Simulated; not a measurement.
**La2TeI2: single-point calculation**

- system: La2TeI2 (5 atoms in the cell)
- method: DFT PBE, scalar-relativistic, plane waves, PAW, no spin polarisation

The structure derives from a Materials Project entry. Figures and captions count atoms from 1; the log counts them from 0 in places.

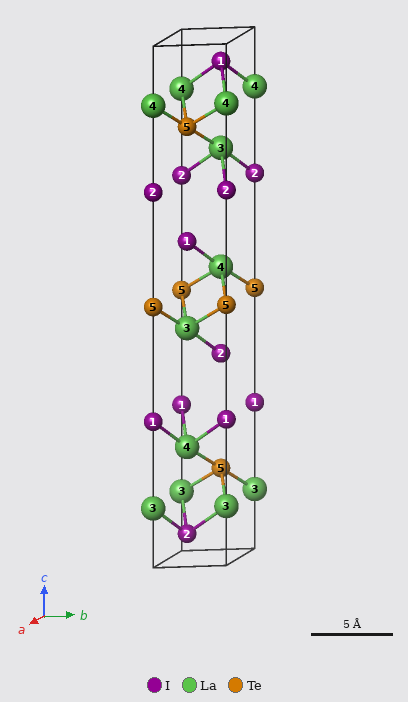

The structure as given in the input (ball-and-stick view of the cell 3 times as large as that of the calculation, set on its symmetry axes, seen slightly off an axis; atoms are numbered from 1 in the order of the input). An atom can appear more than once, as a periodic image. Near neighbours in the periodic cell (some may lie outside the picture): I has 3 La at 3.32 Å; La has 3 I at 3.32 Å and 3 Te at 3.17 Å; Te has 6 La at 3.17 Å.

The input:
```yaml
crystal:
  lattice:
    - [2.2834592198, 1.3183557953, 11.1036972277]
    - [-2.2834592198, 1.3183557953, 11.1036972277]
    - [0.0, -2.6367115905, 11.1036972277]
  atoms:
    - { symbol: I, position: [0.28018112, 0.28018112, 0.28018112] }
    - { symbol: I, position: [0.71981888, 0.71981888, 0.71981888] }
    - { symbol: La, position: [0.11391073, 0.11391073, 0.11391073] }
    - { symbol: La, position: [0.88608927, 0.88608927, 0.88608927] }
    - { symbol: Te, position: [0.5, 0.5, 0.5] }
basis:
  ecutwfc: 420
  ecutrho_ratio: 4
kpoints:
  mp_grid: { grid: [8, 8, 8] }
hamiltonian:
  xc: pbe
scf:
  occupations: { method: gaussian, width: 0.05 }
output:
  forces: true
  stress: true
  eigenvalues: true
```

Launched with:
```bash
dft run input.yaml --threads 8 --pin off --max-ram 15360MiB --backend cpu --events-out ev --progress --plain --runs-dir out
```

What the program printed:
```
basis.fft_grid_basis auto: the FFT boxes are laid along the combinations [[1, 0, -1], [0, 1, -1], [0, 0, 1]] of the cell's own vectors, 4.567, 4.567 and 11.412 Å long. The dense box has 32×32×80 points. Along the cell's own vectors, as sized, it would have 80×80×80, 6.25 times as many. Of the 12 symmetry operations that the crystal satisfies within crystal.symmetry.tolerance (time reversal apart; of a slab, those that keep its plane) the dense box along the cell's own vectors carries 12, and the one as laid loses 8 of those. basis.fft_grid_basis: typed keeps the cell's own vectors: state it where this run's energies or levels are differenced outside the engine with another run's, or held beside a run that keeps those vectors.
Engine: dft, aarch64-unknown-linux-gnu
Pseudopotentials: kind: paw
Pseudopotential: I, paw, valence charge 17, recommended cutoff 420 eV (normal), I.paw
Pseudopotential: La, paw, valence charge 11, recommended cutoff 420 eV (normal), La.paw
Pseudopotential: Te, paw, valence charge 16, recommended cutoff 420 eV (normal), Te.paw
Functional definition: PBE
  parameter kappa = 0.804
  parameter beta = 0.06672455060314922
  exchange = pbe_x(kappa = kappa, mu = beta*pi^2/3)
  correlation = pbe_c(beta = beta)
Crystal: 5 atoms, lattice volume = 200.560 Å³
Basis set: ecut = 420 eV, 3937 PW (Γ), FFT grids on a1−a3, a2−a3, a3, exchange–correlation on 64×64×160 points (8 copies of the dense FFT grid, shifted against one another)
Bands: 44, of which v1, the nominal top of the filled ones, is band 36 counted from 1 (35 counted from 0)
Symmetry: 12 space group operations
Space group: R-3m (ITA 166), of the structure as read, at distance tolerance 5.9e-5 Å
k-points: 65 of 512
Non-local potential: I, projectors of the file, l = 0: 2, l = 1: 2, l = 2: 2, l = 3: 2
Non-local potential: La, projectors of the file, l = 0: 3, l = 1: 2, l = 2: 2, l = 3: 3
Non-local potential: Te, projectors of the file, l = 0: 2, l = 1: 2, l = 2: 2, l = 3: 2
PAW form: soft (Blöchl's): semilocal exchange-correlation on the pseudo side does not see the compensation charge
PAW one-centre angular grid: I, 590 points (default); XC on 64 Gauss nodes
PAW one-centre angular grid: La, 590 points (default); XC on 64 Gauss nodes
PAW one-centre angular grid: Te, 590 points (default); XC on 64 Gauss nodes
Initial density: superposition of atomic densities (neutral atoms: chi_scale 0, normalization atom), corrected by the library's trained network
Initial wavefunctions: pseudopotential atomic-orbital guess
Functional: x = pbe(κ = 0.804, μ = 0.2195149727645171), c = pbe(β = 0.06672455060314922)
SCF iter   1: F=—  HF=-34513.593545 eV  |F-HF|=—  |Δ(HF+E_count)|=         —  Δρ=2.89e-3  dr2=9.84e-2  ethr=1.77e-3  ⟨swp⟩=7.7  Hψ=11879  notcnv=0
preconditioner: auto → LDOS  [metal: Δε(μ)=0.039 eV  Ē_g=6.621 eV  σ=0.050 eV  W_gap=0.41  n_scr=44 (ndim 8)  ℏωp=13.4 eV  f_vac=0.087  D(μ)=3.00/eV (n_scr^D=16)  β→1.0]
SCF iter   2: F=—  HF=-34513.573389 eV  |F-HF|=—  |Δ(HF+E_count)|=   2.02e-2  Δρ=2.13e-3  dr2=1.99e-2  ethr=1.37e-4  ⟨swp⟩=4.4  Hψ=5817  notcnv=0  defer=175
SCF iter   3: F=—  HF=-34513.570386 eV  |F-HF|=—  |Δ(HF+E_count)|=   3.00e-3  Δρ=9.64e-4  dr2=6.75e-3  ethr=2.77e-5  ⟨swp⟩=3.9  Hψ=5644  notcnv=0  defer=176
SCF iter   4: F=—  HF=-34513.569257 eV  |F-HF|=—  |Δ(HF+E_count)|=   1.13e-3  Δρ=3.40e-4  dr2=9.62e-4  ethr=9.38e-6  ⟨swp⟩=2.0  Hψ=5045  notcnv=0  defer=175
SCF iter   5: F=—  HF=-34513.569056 eV  |F-HF|=—  |Δ(HF+E_count)|=   2.01e-4  Δρ=8.22e-5  dr2=3.12e-5  ethr=1.34e-6  ⟨swp⟩=2.0  Hψ=3923  notcnv=0  defer=175
SCF iter   6: F=—  HF=-34513.569087 eV  |F-HF|=—  |Δ(HF+E_count)|=   3.11e-5  Δρ=2.55e-5  dr2=2.16e-6  ethr=4.33e-8  ⟨swp⟩=2.9  Hψ=3677  notcnv=0  defer=175
SCF iter   7: F=—  HF=-34513.569088 eV  |F-HF|=—  |Δ(HF+E_count)|=   8.42e-7  Δρ=6.40e-6  dr2=1.36e-7  ethr=3.00e-9  ⟨swp⟩=2.0  Hψ=3986  notcnv=0  defer=175
SCF iter   8: F=-34513.569088 eV  HF=-34513.569088 eV  |F-HF|=3.99e-9  |Δ(HF+E_count)|=   6.36e-8  Δρ=2.04e-6  dr2=7.62e-9  ethr=1.39e-10  ⟨swp⟩=16.9  Hψ=16020  notcnv=0
SCF 1 converged in 8 iterations: F = -34513.569088 eV  dr2 = 7.62e-9
  greatest PAW one-centre occupation: 0.999 electrons in one spin orbital (limit 2), on the I atom at site 1 (counted from 0), in its partial waves of l = 2
SCF converged after 8 iterations
Free energy (F): -34513.569088 eV
Harris-Foulkes:  -34513.569088 eV  (|F-HF|=3.99e-9)
Internal energy: -34513.564536 eV  (E = F + TS)
E sigma→0 (E₀):  -34513.566812 eV
Entropy (-TS):   -0.004551 eV (-0.910 meV/atom)
Fermi energy:    8.768088 eV
--- Per-component energies (eV) ---
  E_band       = -1156.793018
  E_kinetic    = 940.787183
  E_local      = -6720.587049  (includes V_loc(G=0)·N_el)
  E_nonlocal   = -297.245308
  E_hartree    = 3460.462820
  E_xc         = -658.400234
  E_vxc        = -655.695300  (∫ρ·V_xc dr)
  E_paw        = -25131.138435  (= ΣΔE_a)
  E_vpaw       = -1344.975963  (= ΣTr[D̂ρ^β])
  E_aug_tail   = -0.000200  (compensation charges beyond the density's cutoff)
  E_ewald      = -6107.443313
  E_smearing   = -0.004551  (= −TS)
  E_closure    = 0.000000  (closes the sum)
  Σ components = -34513.569088   (vs F -34513.569088, Δ=0.00e0)
--- Forces (eV/Å), atoms counted from 1 ---
  atom   1  I      0.00000000    -0.00000000    -0.05488684
  atom   2  I      0.00000000     0.00000000     0.05488684
  atom   3  La     0.00000000     0.00000000     0.01260932
  atom   4  La     0.00000000    -0.00000000    -0.01260932
  atom   5  Te    -0.00000000    -0.00000000     0.00000000
  max |Σ_I F_I| component: 6.94e-18 eV/Å
--- Stress (GPa, compression-positive) ---
        0.039785       0.000000       0.000000
        0.000000       0.039785       0.000000
        0.000000       0.000000       0.155881
  P = ⅓ Tr σ = 0.0785 GPa (0.785 kbar)
--- Band table (eV; the first three rows and the last of 65) ---
  k-point 0: bands = ["-37.3271", "-37.3271", "-37.3270", "-37.3270", "-37.3231", "-37.3231", "-37.3231", "-37.3231", "-37.3220", "-37.3219", "-28.7351", "-28.7351", "-28.7118", "-28.7040", "-28.7040", "-24.8337", "-24.8168", "-8.8696", "-8.5808", "-8.4937", "-8.4937", "-8.4830", "-8.4830", "-5.0535", "-4.8495", "-3.0085", "3.8848", "4.2770", "4.8765", "4.8765", "5.3125", "5.3125", "5.9682", "5.9682", "5.9755", "8.9365", "9.0114", "9.0114", "9.4889", "9.8400", "9.8503", "9.8503", "9.8884", "9.8884"]
  k-point 1: bands = ["-37.3271", "-37.3271", "-37.3270", "-37.3269", "-37.3231", "-37.3231", "-37.3231", "-37.3231", "-37.3220", "-37.3219", "-28.7354", "-28.7351", "-28.7117", "-28.7040", "-28.7039", "-24.8311", "-24.8148", "-8.8457", "-8.5973", "-8.5363", "-8.5114", "-8.5112", "-8.4815", "-5.0074", "-4.8355", "-2.9989", "3.9769", "4.1887", "4.8900", "5.0500", "5.1627", "5.3274", "5.5330", "5.8408", "5.8756", "8.6795", "9.0154", "9.1506", "9.7076", "9.7874", "9.8288", "9.8437", "9.8637", "9.8670"]
  k-point 2: bands = ["-37.3271", "-37.3270", "-37.3270", "-37.3269", "-37.3232", "-37.3231", "-37.3231", "-37.3231", "-37.3219", "-37.3219", "-28.7362", "-28.7350", "-28.7116", "-28.7040", "-28.7037", "-24.8245", "-24.8104", "-8.8056", "-8.6840", "-8.6191", "-8.5424", "-8.5217", "-8.4894", "-4.9178", "-4.8081", "-2.9592", "4.0116", "4.3008", "4.7108", "4.8958", "4.9767", "5.3280", "5.3450", "5.5181", "5.6399", "8.2213", "9.2174", "9.4463", "9.6872", "9.7995", "9.8313", "9.8366", "9.8531", "9.8677"]
  k-point 64: bands = ["-37.3271", "-37.3271", "-37.3270", "-37.3270", "-37.3231", "-37.3231", "-37.3231", "-37.3231", "-37.3220", "-37.3220", "-28.7351", "-28.7351", "-28.7118", "-28.7040", "-28.7040", "-24.8337", "-24.8168", "-8.8682", "-8.5827", "-8.4937", "-8.4937", "-8.4829", "-8.4829", "-4.9913", "-4.9170", "-3.0006", "3.6013", "4.8455", "4.8455", "5.0685", "5.3426", "5.4009", "5.4009", "5.8995", "5.8995", "8.9661", "9.0051", "9.0051", "9.4989", "9.8621", "9.8621", "9.8814", "9.8814", "9.8879"]
```

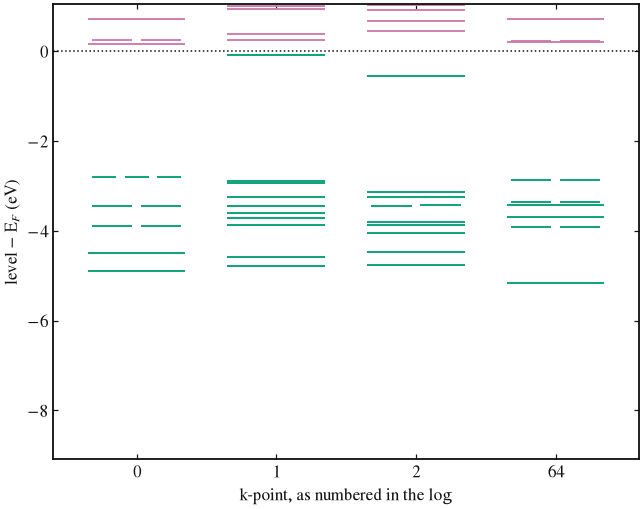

Kohn–Sham levels near the Fermi level (dotted) at the few k-points that the log prints; levels within 0.02 eV of each other stand side by side. The system is metallic on the full mesh.

Results in brief:

```csv
quantity,value
outcome,converged
space group (tolerance 0.01 Å),R-3m (166)
electrons treated,72
free energy,−34513.5691 eV
Fermi energy,8.768 eV
gap on the k-point mesh,none (metallic)
pressure,0.08 GPa
largest force (length of the vector),0.055 eV/Å
hardware,"8 threads of Arm Neoverse V2, 24 GiB of memory available, shared host"
wall time,4.7 s (CPU time 35 s)
peak memory,1 GiB
```
